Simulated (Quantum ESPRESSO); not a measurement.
# Infrared and Raman spectrum of AlP from first principles

AlP in the cubic space group F4̄3m; a = 5.427 Å. Zone-centre modes computed with LDA in Quantum ESPRESSO (a plane-wave cutoff of 653 eV and 8 × 8 × 8 k-points), at the computed lattice constants. Each line is drawn with a width of 8 cm⁻¹, chosen for the plot; the lines are those of transverse modes, and the longitudinal ones of polar modes lie higher.

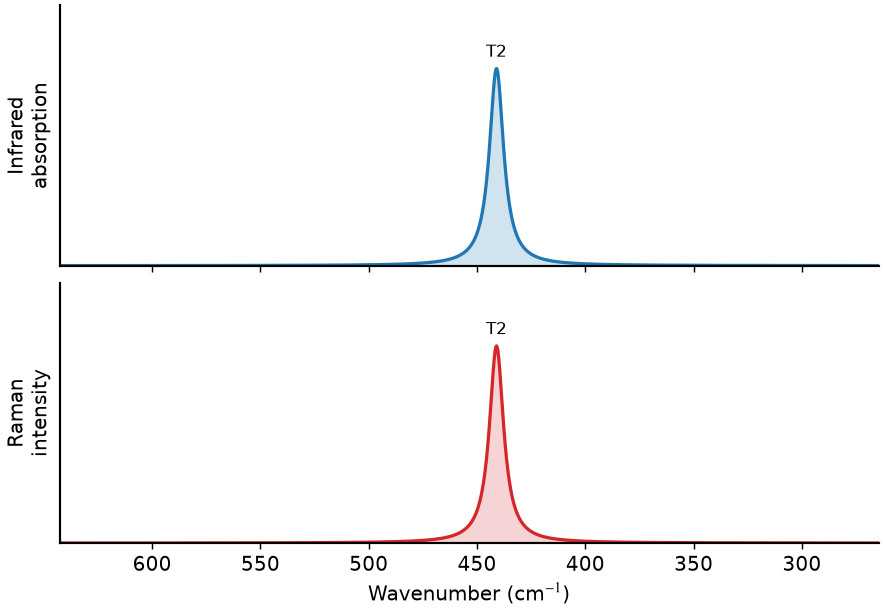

With two atoms in the primitive cell there are 3 optical modes. The two transverse ones lie at 441.0 cm⁻¹; the longitudinal one is lifted by its electric field. The crystal lacks a centre of inversion, which lets a mode appear in both spectra: 441 cm⁻¹.

Wall times in the study that this comes from, which may hold more runs than are used here (LDA, AlP, 2 atoms, k-mesh 8×8×8, cutoff 48 Ry), on shared hosts:

| program | run | hardware | wall time |
| --- | --- | --- | --- |
| Quantum ESPRESSO's pw.x | SCF | 2 MPI ranks of Intel Xeon Platinum 8488C (Sapphire Rapids) | 3.9 s |
| Quantum ESPRESSO's ph.x | phonons by linear response | 2 MPI ranks of Intel Xeon Platinum 8488C (Sapphire Rapids) | 92 s |
| Quantum ESPRESSO's dynmat.x | zone-centre modes, IR and Raman | 1 thread of Intel Xeon Platinum 8488C (Sapphire Rapids) | 0.73 s |

Each time is that of one step. Some steps read the files of earlier runs, which need not all be listed here.

[This study's Quantum ESPRESSO runs used a patched development version (8.0dev).]
